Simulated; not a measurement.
# Single-point calculation, with input and output: RuPt3Se8 (part 1 of 2)

- system: RuPt3Se8 (slab, 12 atoms in the cell)
- method: DFT PBE+D3(BJ), scalar-relativistic, plane waves, PAW, spin-polarised

The structure derives from an entry of the Crystallography Open Database. It belongs to a series of runs on one base structure; here: Ru in place of Pt. Figures and captions count atoms from 1; the log counts them from 0 in places.

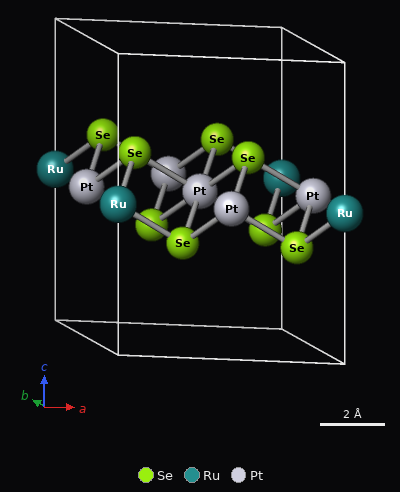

Figure 1. The structure as given in the input (ball-and-stick view of the cell of the calculation, with the vacuum cut short, seen slightly off an axis). An atom can appear more than once, as a periodic image. Near neighbours in the periodic cell (some may lie outside the picture): Se has 2 Pt at 2.53 Å and 1 Ru at 2.51 Å; Se has 3 Pt at 2.51 Å; Ru has 6 Se at 2.51 Å; Pt has 6 Se at 2.51 to 2.53 Å.

Input
```yaml
crystal:
  lattice:
    - [7.4143877315, 0.0, 0.0]
    - [-3.7071938657, 6.4210481289, 0.0]
    - [0.0, 0.0, 22.6488603796]
  atoms:
    - { symbol: Se, position: [0.3306921116, 0.1653460558, 0.4409766168] }
    - { symbol: Se, position: [0.3333333333, 0.6666666667, 0.4419190477] }
    - { symbol: Se, position: [0.8346539442, 0.1653460558, 0.4409766168] }
    - { symbol: Se, position: [0.8346539442, 0.6693078883, 0.4409766168] }
    - { symbol: Ru, position: [0.0, 0.0, 0.5000000922], spin: 1.15 }
    - { symbol: Pt, position: [3.033e-07, 0.5000001516, 0.500000004] }
    - { symbol: Pt, position: [0.4999998484, -3.033e-07, 0.500000004] }
    - { symbol: Pt, position: [0.4999998484, 0.5000001516, 0.500000004] }
    - { symbol: Se, position: [0.165346102, 0.3306922039, 0.5590234581] }
    - { symbol: Se, position: [0.165346102, 0.834653898, 0.5590234581] }
    - { symbol: Se, position: [0.6666666667, 0.3333333333, 0.5580806107] }
    - { symbol: Se, position: [0.6693077961, 0.834653898, 0.5590234581] }
basis:
  ecutwfc: 420.0
  fft_grid_basis: typed
kpoints:
  mp_grid: { grid: [9, 9, 1] }
hamiltonian:
  xc: pbe
  dispersion: d3bj
  pseudopotentials: { kind: paw }
scf:
  occupations: { method: gaussian, width: 0.05 }
output:
  forces: true
  eigenvalues: true
  populations: true
  band_densities:
    - { e_range: [-2.0, -1.0] }
    - { e_range: [-1.0, -0.5] }
    - { e_range: [-0.5, -0.25] }
    - { e_range: [-0.25, 0.0] }
    - { e_range: [0.0, 0.25] }
    - { e_range: [0.25, 0.5] }
    - { e_range: [0.5, 1.0] }
    - { e_range: [1.0, 1.5] }
  band_residual_tolerance: 1.0e-05
  write_potential: true
  elf: true
  write_density: true
  volumetric_format: npy
efield:
  axis: 3
  dipole_correction: true
  ramp_width: 0.04
magnetization:
  spin_polarized: true
checkpoint:
  read: start.run
  write: ck
  compress: false
  write_wavefunctions: false
  write_every: 100000
```

Run on 4 threads of Arm Neoverse V2, 24 GiB of memory available, shared host.

Run as:
```bash
dft run input.yaml --threads 4 --pin off --max-ram 8847MiB --backend cpu --events-out ev --progress --plain --runs-dir out
```

The program's output
```
Warning: checkpoint.read: spin seed differs: saved f084304e5532…, current c4889702fcf5…; the loaded state replaces the seed-built initial guess (but the starting_ns of a DFT+U solve that opens without the state's occupation matrices), so the run may converge into the producing seed's basin, or, where the symmetry group that follows from this deck's starting moments and starting_ns does not hold the saved magnetisation, lose that magnetisation at its first build. Where atoms have moved since the state was saved, this difference can also decide whether moments are moved with them. A self-consistent run of this deck without the state starts from its starting moments and, under a DFT+U term, its starting_ns
Engine: dft, aarch64-unknown-linux-gnu
Pseudopotentials: kind: paw
Pseudopotential: Se, paw, valence charge 16, recommended cutoff 420 eV (normal), Se.paw
Pseudopotential: Ru, paw, valence charge 16, recommended cutoff 420 eV (normal), Ru.paw
Pseudopotential: Pt, paw, valence charge 18, recommended cutoff 420 eV (normal), Pt.paw
Functional definition: PBE
  parameter kappa = 0.804
  parameter beta = 0.06672455060314922
  exchange = pbe_x(kappa = kappa, mu = beta*pi^2/3)
  correlation = pbe_c(beta = beta)
Crystal: 12 atoms, lattice volume = 1078.270 Å³
Basis set: ecut = 420 eV, 21147 PW (Γ), exchange–correlation on 100×100×320 points (8 copies of the dense FFT grid, shifted against one another)
Bands: 120, of which v1, the nominal top of the filled ones, is band 99 counted from 1 (98 counted from 0)
Symmetry: 6 space group operations
k-points: 12 of 81 (time reversal used)
Non-local potential: Se, projectors of the file, l = 0: 2, l = 1: 2, l = 2: 3, l = 3: 1
Non-local potential: Ru, projectors of the file, l = 0: 3, l = 1: 2, l = 2: 2, l = 3: 1
Non-local potential: Pt, projectors of the file, l = 0: 3, l = 1: 2, l = 2: 2, l = 3: 1
PAW form: soft (Blöchl's): semilocal exchange-correlation on the pseudo side does not see the compensation charge
PAW one-centre angular grid: Se, 590 points (default); XC on 64 Gauss nodes
PAW one-centre angular grid: Ru, 590 points (default); XC on 64 Gauss nodes
PAW one-centre angular grid: Pt, 590 points (default); XC on 64 Gauss nodes
Initial density: read from a saved state, or passed on in memory by an earlier SCF of this step, an earlier step, the calling program or the single point that the run made first
Stability of the state it starts from, as read at its close in the collinear treatment: not read, because the mixer in use, unlike msr1, does not test its closes by its own steps (another_mixer); its run was given moments
Starting moments: Σ|m| = 1.15 μB on 1 of 12 sites; this step starts from the density that it was given
Initial wavefunctions: pseudopotential atomic-orbital guess
Functional: x = pbe(κ = 0.804, μ = 0.2195149727645171), c = pbe(β = 0.06672455060314922)
iter 1 solved again at ethr=1.69e-6 eV; its pass at ethr=3.10e-3 eV (dr2=3.36e-3 eV) is discarded
SCF iter   1: F=—  HF=-87207.372754 eV  |F-HF|=—  |Δ(HF+E_count)|=         —  Δρ=4.38e-4 (↑1.60e-6 ↓4.38e-4)  dr2=4.43e-3  dr2_m=4.73e-4  M=2.000 μB ∫|m|=2.115 μB  β_m=1.20  ethr=1.69e-6  p=0.000 e·Å  D=2.58e-8 V/Å  ΔV_dip=-0.00 eV  dr2_dipole=4.13e-12  V_vac-E_F(+/−)=5.45/5.45 eV  ⟨swp⟩=3.9  Hψ=18667  notcnv=0
efield: sawtooth ramp at fractional position 0.9800 (handed on by an earlier solve), width 0.0400; the density the first Hamiltonian is built on has a dipole p = 0.000 e·Å; the dipole correction subtracts the counter field D = 2.58e-8 V/Å, which shifts the + side's vacuum level by -0.00 eV against the − side's; the planar-averaged density in the ramp window peaks in size at 1.1e-5 e/Å³
preconditioner: auto → LDOS  [metal: Δε(μ)=0.006 eV  Ē_g=9.075 eV  σ=0.050 eV  W_gap=0.07  n_scr=176 (ndim 8)  ℏωp=10.5 eV  f_vac=0.732  D(μ)=3.32/eV (n_scr^D=4)]
spin=Collinear: LDOS preconditioning applied to the charge; magnetization (m = ρ↑ − ρ↓) channel mixes plain (no charge-response kernel on spin).
SCF iter   2: F=—  HF=-87207.372683 eV  |F-HF|=—  |Δ(HF+E_count)|=   7.15e-5  Δρ=2.34e-4 (↑1.86e-4 ↓2.34e-4)  dr2=3.89e-3  dr2_m=8.65e-6  M=2.000 μB ∫|m|=2.115 μB  β_m=0.37  ethr=1.69e-6  p=-0.000 e·Å  D=-5.78e-8 V/Å  ΔV_dip=0.00 eV  dr2_dipole=5.81e-13  V_vac-E_F(+/−)=5.45/5.45 eV  ⟨swp⟩=2.5  Hψ=3281  notcnv=0
density mixer auto → msr1: a metal under ldos (density of states about μ 0.89 of a free-electron gas's, 176 screened modes)
SCF iter   3: F=—  HF=-87207.372232 eV  |F-HF|=—  |Δ(HF+E_count)|=   4.50e-4  Δρ=2.06e-4 (↑2.06e-4 ↓5.96e-5)  dr2=1.04e-3  dr2_m=7.57e-5  M=2.000 μB ∫|m|=2.114 μB  β_m=0.64  ethr=1.69e-6  p=0.000 e·Å  D=3.54e-8 V/Å  ΔV_dip=-0.00 eV  dr2_dipole=4.56e-13  V_vac-E_F(+/−)=5.45/5.45 eV  ⟨swp⟩=1.5  Hψ=2996  notcnv=0  defer=1
SCF iter   4: F=—  HF=-87207.372489 eV  |F-HF|=—  |Δ(HF+E_count)|=   2.57e-4  Δρ=5.13e-5 (↑5.13e-5 ↓2.85e-5)  dr2=1.10e-4  dr2_m=2.97e-6  M=2.000 μB ∫|m|=2.114 μB  β_m=0.56  ethr=5.23e-7  p=-0.000 e·Å  D=-3.01e-7 V/Å  ΔV_dip=0.00 eV  dr2_dipole=3.47e-11  V_vac-E_F(+/−)=5.46/5.46 eV  ⟨swp⟩=1.7  Hψ=2977  notcnv=0  defer=1
SCF iter   5: F=—  HF=-87207.372501 eV  |F-HF|=—  |Δ(HF+E_count)|=   1.23e-5  Δρ=1.25e-5 (↑1.05e-5 ↓1.25e-5)  dr2=3.87e-6  dr2_m=2.85e-7  M=2.000 μB ∫|m|=2.114 μB  β_m=0.58  ethr=5.54e-8  p=0.000 e·Å  D=7.62e-8 V/Å  ΔV_dip=-0.00 eV  dr2_dipole=4.01e-13  V_vac-E_F(+/−)=5.45/5.45 eV  ⟨swp⟩=2.0  Hψ=3623  notcnv=0  defer=1
SCF iter   6: F=—  HF=-87207.372364 eV  |F-HF|=—  |Δ(HF+E_count)|=   1.37e-4  Δρ=3.85e-6 (↑2.53e-6 ↓3.85e-6)  dr2=1.42e-7  dr2_m=7.09e-8  M=2.000 μB ∫|m|=2.114 μB  β_m=0.64  ethr=1.95e-9  p=0.000 e·Å  D=4.34e-8 V/Å  ΔV_dip=-0.00 eV  dr2_dipole=1.43e-14  V_vac-E_F(+/−)=5.45/5.45 eV  ⟨swp⟩=2.0  Hψ=4558  notcnv=0  defer=1
SCF iter   7: F=—  HF=-87207.372368 eV  |F-HF|=—  |Δ(HF+E_count)|=   4.02e-6  Δρ=1.04e-6 (↑6.86e-7 ↓1.04e-6)  dr2=2.46e-9  dr2_m=6.72e-9  M=2.000 μB ∫|m|=2.114 μB  β_m=0.75  ethr=5.05e-11  p=-0.000 e·Å  D=-1.21e-8 V/Å  ΔV_dip=0.00 eV  dr2_dipole=3.80e-13  V_vac-E_F(+/−)=5.45/5.45 eV  ⟨swp⟩=26.8  Hψ=23588  notcnv=0
iter 8 met the thresholds in force, and the SCF goes on: an eigenvalue changes by 2.51 meV, over its tolerance of 0.50 meV (output.eigenvalues, Limitations)
SCF iter   8: F=-87207.372368 eV  HF=-87207.372368 eV  |F-HF|=1.85e-8  |Δ(HF+E_count)|=   3.95e-8  Δρ=4.11e-7 (↑2.10e-7 ↓4.11e-7)  dr2=1.64e-9  dr2_m=7.57e-10  M=2.000 μB ∫|m|=2.114 μB  β_m=0.75  ethr=1.24e-12  p=0.000 e·Å  D=8.70e-8 V/Å  ΔV_dip=-0.00 eV  dr2_dipole=1.54e-12  V_vac-E_F(+/−)=5.45/5.45 eV  ⟨swp⟩=18.8  Hψ=19567  notcnv=0
SCF iter   9: F=-87207.372368 eV  HF=-87207.372368 eV  |F-HF|=5.12e-9  |Δ(HF+E_count)|=   1.45e-8  Δρ=1.05e-7 (↑5.80e-8 ↓1.05e-7)  dr2=2.30e-10  dr2_m=3.74e-11  M=2.000 μB ∫|m|=2.114 μB  ethr=1.00e-12  p=-0.000 e·Å  D=-6.20e-8 V/Å  ΔV_dip=0.00 eV  dr2_dipole=1.77e-12  V_vac-E_F(+/−)=5.45/5.45 eV  ⟨swp⟩=14.9  Hψ=19030  notcnv=0
SCF 1 converged in 9 iterations: F = -87207.372368 eV  dr2 = 2.30e-10
  greatest PAW one-centre occupation: 1.000 electrons in one spin orbital (limit 2), on the Pt atom at site 7 (counted from 0), in its partial waves of l = 0
solved again in the potential of the output density, not every published eigenvalue holds within its bar: in spin ↑, 28 eigenvalues moved, the lowest at band 113; the one that moved furthest (k=11, band 117), published at 5.423 eV, moved by -0.0033 eV, against a bar of 0.0010 eV; in spin ↓, 29 eigenvalues moved, the lowest at band 113; the one that moved furthest (k=11, band 117), published at 5.431 eV, moved by -0.0032 eV, against a bar of 0.0010 eV (bands and k-points counted from 0; bands.shift_under_output_density.table_levels in the report). At each k-point, in each spin channel, the i-th published eigenvalue, in ascending order, is compared with the i-th on the output side: "moved" is said of an eigenvalue by its index, where the two differ by more than its bar. The level there was still moving when the self-consistency loop ended, or the two rows pair different levels: a move about equal to the distance to the next published one (band + 1 or band - 1 at that k-point) is a sign that the rows do. An eigenvalue that was not read stands at or over a band that did not come within the tolerance in that solve, or its shift or its bar came out as no number: whether it is settled is not known. No published value changes. The table publishes no pair of band edges (a metal's, for one, or one whose gap the smearing's tails bridge, one under two Fermi levels, one with no empty band)
WARN: The output density's exchange-correlation potential varies sharply where the density is thin. Do not read a vacuum level from v_tot or v_xc, or from such a field of the output density. On a cell that repeats whose density bears no net charge and no dipole along the vacuum's axis use v_es (v_loc + v_h of the components); under efield.dipole_correction with no amplitude use v_es + v_field, which holds any external_charges[].barrier, or the levels of the report's work_function block, which leave it out; under a non-zero efield.amplitude the vacuum is tilted and has no level; on a cell that repeats and bears such a dipole with no correction it is tilted too, and efield.dipole_correction with no amplitude gives each side of its ramp a level where efield: is served; in a cell that repeats whose density bears a net charge (total_charge, or a fill off its count) it is curved and has none; of a slab under crystal.periodic whose density bears no net charge use v_es, which has a level on each side, short of where the two are joined; of another it falls or rises all the way out and has none; of a slab beside external_charges read slab_vacuum_level instead, which it has where they leave it neutral. The grid or the basis barely resolves most such structure, and the values can differ between equally converged runs; as a rule a tighter scf.convergence.dr2_threshold does not remove it. Where the density itself ripples (under the LDA too) a higher basis.ecutwfc lessens it. The files hold the spikes' plane waves up to the density's cutoff. Files: v_tot_of_output_density and the like, and their columns of v_z.tsv (output.write_potential); v_xc_of_output_density and the like, and their columns of v_comp_z.tsv (output.write_potential_components). Measured: with its Gaussian average of σ = 0.25 Å subtracted twice, the exchange-correlation potential is over 0.1 eV at 250 of the grid points where the equally averaged density (valence and model cores) is under 1e-3 e/Å³, and 0.350 eV at the most among them, at an averaged density of 6.7e-10 e/Å³. The input density's (outcome.potential() and, of a run that writes arrays, v_tot and v_xc) is over 0.1 eV, so measured, at 26 points of its own thin density, 0.176 eV at the most. See output.write_potential in the manual, Limitations
SCF converged after 9 iterations
an eigenvalue changed by more than its tolerance at an iteration that met the thresholds in force, so the SCF went on 1 time: the last check found none over its tolerance
Magnetization: 2.0000 μB (100.0000 up, 98.0000 down)
Absolute magnetization: 2.0938 μB (∫|ρ↑−ρ↓|, with the PAW one-centre terms)
Spin contamination: 0.0170 ħ² per cell (⟨S²⟩ above its minimum at these occupations)
Per-site moments (μB) at R_I (Å): [(0.06609868174845498, 1.0350263562013857), (0.030186937546665706, 1.0363147597362952), (0.06609868174845521, 1.035026356201386), (0.06609868174845537, 1.0350263562013862), (1.0642667204476683, 1.0350260180495323), (0.009590309160557442, 1.0363144181916328), (0.00959030916055721, 1.036314418191633), (0.009590309160557468, 1.0363144181916333), (0.06609816896837763, 1.0350260180495325), (0.06609816896837767, 1.0350260180495323), (0.03018669120656712, 1.0363144181916328), (0.06609816896837789, 1.0350260180495323)]
Free energy (F): -87207.372368 eV
Harris-Foulkes:  -87207.372368 eV  (|F-HF|=5.12e-9)
Internal energy: -87207.368132 eV  (E = F + TS)
E sigma→0 (E₀):  -87207.370250 eV
Entropy (-TS):   -0.004236 eV (-0.353 meV/atom)
Fermi energy:    -1.463066 eV
Dipole field:    D = 0.000001 V/Å  (p = 0.000004 e·Å, saw-weighted, corrected)
Work function:   Φ+ = 5.4549 eV   Φ− = 5.4549 eV
Levels:          The Fermi level and band energies are counted from a zero that moves with the ramp; work functions are not
--- Per-component energies (eV) ---
  E_band       = -6453.053044
  E_kinetic    = 3367.302332
  E_local      = -215829.529862  (includes V_loc(G=0)·N_el)
  E_nonlocal   = -3817.025488
  E_hartree    = 105550.048018
  E_xc         = -1805.531485
  E_vxc        = -1927.633342  (∫ρ·V_xc dr)
  E_paw        = -47118.646677  (= ΣΔE_a)
  E_vpaw       = 653.740536  (= ΣTr[D̂ρ^β])
  E_aug_tail   = -0.004342  (compensation charges beyond the density's cutoff)
  E_efield     = 0.000000  (sawtooth field / dipole correction)
  E_vefield    = 0.000000  (∫n·V_field dr)
  E_ewald      = 72449.498309
  E_disp       = -3.478937  (pairwise vdW)
  E_smearing   = -0.004236  (= −TS)
  E_closure    = -0.000000  (closes the sum)
  Σ components = -87207.372368   (vs F -87207.372368, Δ=0.00e0)
```

The run behind this (12 atoms in its input) took 2.5 min of wall time on 4 threads of Arm Neoverse V2. The machine was shared with other jobs. The program was a development build.
